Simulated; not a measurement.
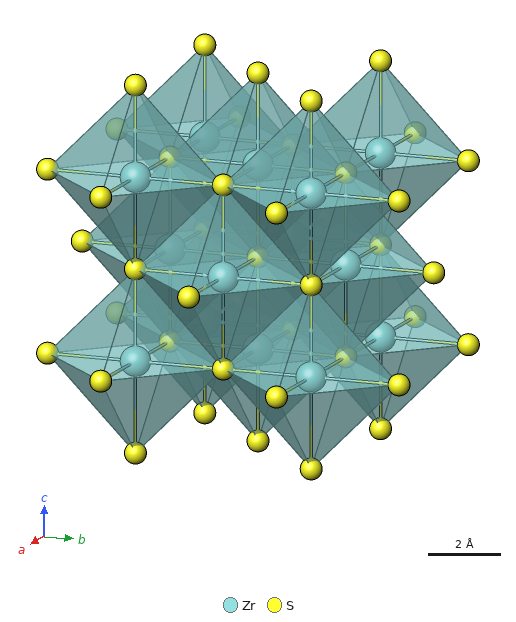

Figure 1. The input geometry (polyhedral view of the cell 4 times as large as that of the calculation, set on its symmetry axes, seen slightly off an axis; polyhedra are completed across the faces of the cell). An atom can appear more than once, as a periodic image.

**Run report: ZrS, single-point calculation**

ZrS (Fm-3m, 2 atoms in the cell), computed with DFT PBEsol, scalar-relativistic, plane waves, PAW, PAW set soft_1, no spin polarisation.

The structure derives from an entry of the Crystallography Open Database.

## Input
```yaml
crystal:
  lattice:
    - [0.0, 2.625, 2.625]
    - [2.625, 0.0, 2.625]
    - [2.625, 2.625, 0.0]
  atoms:
    - { symbol: Zr, position: [0.0, 0.0, 0.0] }
    - { symbol: S, position: [0.5, 0.5, 0.5] }
basis:
  ecutwfc: 420
kpoints:
  mp_grid: { grid: [6, 6, 6] }
hamiltonian:
  xc: pbesol
  pseudopotentials: { kind: paw, paw: { folder: soft_1 } }
scf:
  occupations: { method: gaussian, width: 0.1 }
output:
  forces: true
  stress: true
  eigenvalues: true
```

Launch command:
```bash
dft run input.yaml --threads 1 --pin off --max-ram 3072MiB --backend cpu --events-out ev --progress --plain --runs-dir out
```

## What the program printed
```
Warning: [file] the record states the generating functional pbe (its physics header spells it `PBE`), which answers neither for hamiltonian.xc's functional nor for the pbesol family's — results may be inconsistent (PPs are generated against a specific XC)
Warning: [file] the record states the generating functional pbe (its physics header spells it `PBE`), which answers neither for hamiltonian.xc's functional nor for the pbesol family's — results may be inconsistent (PPs are generated against a specific XC)
Engine: dft, aarch64-unknown-linux-gnu
Pseudopotentials: kind: paw
Pseudopotential: Zr, paw, valence charge 12, recommended cutoff 420 eV (normal), [file]
Pseudopotential: S, paw, valence charge 6, recommended cutoff 420 eV (normal), [file]
Functional definition: PBEsol
  exchange = pbesol_x
  correlation = pbesol_c
Crystal: 2 atoms, lattice volume = 36.176 Å³
Basis set: ecut = 420 eV, 725 PW (Γ), exchange–correlation on 50×50×50 points (8 copies of the dense FFT grid, shifted against one another)
Bands: 13, of which v1, the nominal top of the filled ones, is band 9 counted from 1 (8 counted from 0)
Symmetry: 48 space group operations
Space group: Fm-3m (ITA 225), of the structure as read, at distance tolerance 3.3e-5 Å
k-points: 16 of 216
Non-local potential: Zr, projectors of the file, l = 0: 3, l = 1: 2, l = 2: 2, l = 3: 1
Non-local potential: S, projectors of the file, l = 0: 2, l = 1: 2, l = 2: 1
PAW form: soft (Blöchl's): semilocal exchange-correlation on the pseudo side does not see the compensation charge
PAW frozen core: Zr, regenerated for the run's functional, and the local potential with it (the file was generated under x = pbe(κ = 0.804, μ = 0.2195149727645171), c = pbe(β = 0.06672455060314922))
PAW frozen core: S, regenerated for the run's functional, and the local potential with it (the file was generated under x = pbe(κ = 0.804, μ = 0.2195149727645171), c = pbe(β = 0.06672455060314922))
PAW one-centre angular grid: Zr, 590 points (default); XC on 64 Gauss nodes
PAW one-centre angular grid: S, 110 points (default); XC on 64 Gauss nodes
Initial density: superposition of atomic densities (chi_scale 0.1, normalization cell, long waves kept (reshape's long-wave potential 0.00 eV rms))
Initial wavefunctions: pseudopotential atomic-orbital guess
Functional: x = pbesol(κ = 0.804, μ = 0.12345679012345678), c = pbesol(β = 0.046)
SCF iter   1: F=—  HF=-5016.648468 eV  |F-HF|=—  |Δ(HF+E_count)|=         —  Δρ=2.86e-2  dr2=3.47e-1  ethr=3.10e-3  ⟨swp⟩=6.1  Hψ=2903  notcnv=0  defer=1
automatic band count: the SCF goes on with 17 bands, as 13 were too few: the levels above may hold too much charge
preconditioner: auto → Kerker (q_TF=auto, 2.429 Å⁻¹)  [metal: Δε(μ)=0.020 eV  Ē_g=11.211 eV  σ=0.100 eV  W_gap=0.11  n_scr=14 (ndim 8)  ℏωp=19.5 eV  f_vac=0.000  D(μ)=2.79/eV (n_scr^D=26)]
SCF iter   2: F=—  HF=-5016.567500 eV  |F-HF|=—  |Δ(HF+E_count)|=   8.10e-2  Δρ=1.26e-2  dr2=5.29e-2  ethr=1.93e-3  ⟨swp⟩=2.1  Hψ=451  notcnv=0  defer=33
SCF iter   3: F=—  HF=-5016.551719 eV  |F-HF|=—  |Δ(HF+E_count)|=   1.58e-2  Δρ=2.44e-3  dr2=1.19e-3  ethr=2.94e-4  ⟨swp⟩=2.1  Hψ=395  notcnv=0  defer=34
SCF iter   4: F=—  HF=-5016.551421 eV  |F-HF|=—  |Δ(HF+E_count)|=   2.98e-4  Δρ=3.77e-4  dr2=5.48e-5  ethr=6.60e-6  ⟨swp⟩=1.8  Hψ=273  notcnv=0  defer=34
SCF iter   5: F=—  HF=-5016.551421 eV  |F-HF|=—  |Δ(HF+E_count)|=   4.53e-7  Δρ=8.37e-5  dr2=3.00e-6  ethr=3.04e-7  ⟨swp⟩=2.2  Hψ=306  notcnv=0  defer=34
SCF iter   6: F=—  HF=-5016.551421 eV  |F-HF|=—  |Δ(HF+E_count)|=   5.42e-8  Δρ=2.01e-5  dr2=1.93e-7  ethr=1.67e-8  ⟨swp⟩=2.1  Hψ=318  notcnv=0  defer=34
SCF iter   7: F=-5016.551421 eV  HF=-5016.551421 eV  |F-HF|=3.64e-12  |Δ(HF+E_count)|=   3.02e-8  Δρ=2.35e-6  dr2=1.29e-9  ethr=5.56e-10  ⟨swp⟩=9.6  Hψ=1249  notcnv=0
SCF 1 converged in 7 iterations: F = -5016.551421 eV  dr2 = 1.29e-9
  greatest PAW one-centre occupation: 0.995 electrons in one spin orbital (limit 2), on the Zr atom at site 0 (counted from 0), in its partial waves of l = 0
SCF converged after 7 iterations
Free energy (F): -5016.551421 eV
Harris-Foulkes:  -5016.551421 eV  (|F-HF|=3.64e-12)
Internal energy: -5016.538399 eV  (E = F + TS)
E sigma→0 (E₀):  -5016.544910 eV
Entropy (-TS):   -0.013023 eV (-6.511 meV/atom)
Fermi energy:    14.542748 eV
--- Per-component energies (eV) ---
  E_band       = -74.497966
  E_kinetic    = 425.774226
  E_local      = -682.383671  (includes V_loc(G=0)·N_el)
  E_nonlocal   = 110.381203
  E_hartree    = 222.331219
  E_xc         = -243.693014
  E_vxc        = -267.727401  (∫ρ·V_xc dr)
  E_paw        = -3502.196541  (= ΣΔE_a)
  E_vpaw       = -105.204431  (= ΣTr[D̂ρ^β])
  E_aug_tail   = -0.000024  (compensation charges beyond the density's cutoff)
  E_ewald      = -1346.979466
  E_core_change = 0.227670  (= ΣΔE_core)
  E_smearing   = -0.013023  (= −TS)
  E_closure    = -0.000000  (closes the sum)
  Σ components = -5016.551421   (vs F -5016.551421, Δ=0.00e0)
--- Forces (eV/Å), atoms counted from 1 ---
  atom   1  Zr    -0.00000000     0.00000000     0.00000000
  atom   2  S      0.00000000    -0.00000000    -0.00000000
  max |Σ_I F_I| component: 3.02e-30 eV/Å
--- Stress (GPa, compression-positive) ---
       -6.097478       0.000000       0.000000
        0.000000      -6.097478      -0.000000
        0.000000      -0.000000      -6.097478
  P = ⅓ Tr σ = -6.0975 GPa (-60.975 kbar)
--- Band table (eV; the first three rows and the last of 16) ---
  k-point 0: bands = ["-35.4563", "-13.4479", "-13.4479", "-13.4479", "-1.3534", "10.9609", "10.9609", "10.9609", "13.0831", "13.0831", "13.0831", "13.7520", "13.7520", "16.2486", "21.5808", "26.6047", "26.6047"]
  k-point 1: bands = ["-35.4497", "-13.5380", "-13.4556", "-13.4556", "-1.0150", "9.3699", "9.9636", "9.9636", "13.5915", "13.6176", "13.6176", "15.2850", "15.2850", "17.6279", "22.4634", "25.1151", "25.2607"]
  k-point 2: bands = ["-35.4367", "-13.7115", "-13.4709", "-13.4709", "-0.2485", "7.3274", "8.8891", "8.8891", "14.4986", "14.8934", "14.8934", "17.9571", "17.9571", "18.4414", "22.3396", "22.3396", "22.7315"]
  k-point 15: bands = ["-35.4218", "-13.6795", "-13.5976", "-13.5685", "-0.2722", "8.3353", "8.6991", "8.9367", "13.0424", "15.7697", "15.9262", "16.8125", "16.9772", "19.9051", "22.1171", "23.5282", "24.9469"]
```

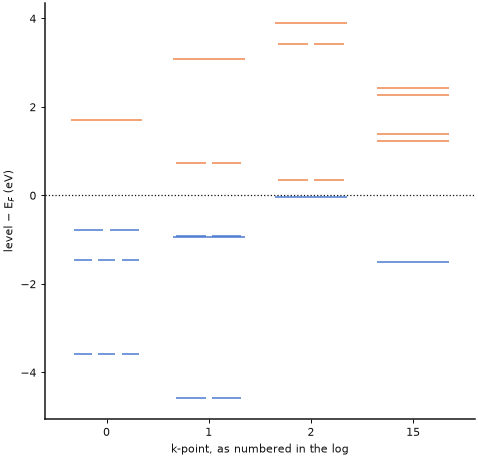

Figure 2. Kohn–Sham levels near the Fermi level (dotted) at the few k-points that the log prints; levels within 0.02 eV of each other stand side by side. The system is metallic on the full mesh.

## Results in brief

| quantity | value |
| --- | --- |
| outcome | converged |
| space group (tolerance 0.01 Å) | Fm-3m (225) |
| electrons treated | 18 |
| free energy | −5016.5514 eV |
| Fermi energy | 14.543 eV |
| gap on the k-point mesh | none (metallic) |
| pressure | −6.10 GPa |
| largest force (length of the vector) | under 0.001 eV/Å |
| hardware | 1 thread of Arm Neoverse V2, 24 GiB of memory available, shared host |
| wall time | 0.96 s |
| peak memory | 0.26 GiB |

## Notes

Warnings of the run: the PAW datasets were made with another functional. The cell is under a tension of 6.1 GPa at this level, so it is not at its equilibrium volume.
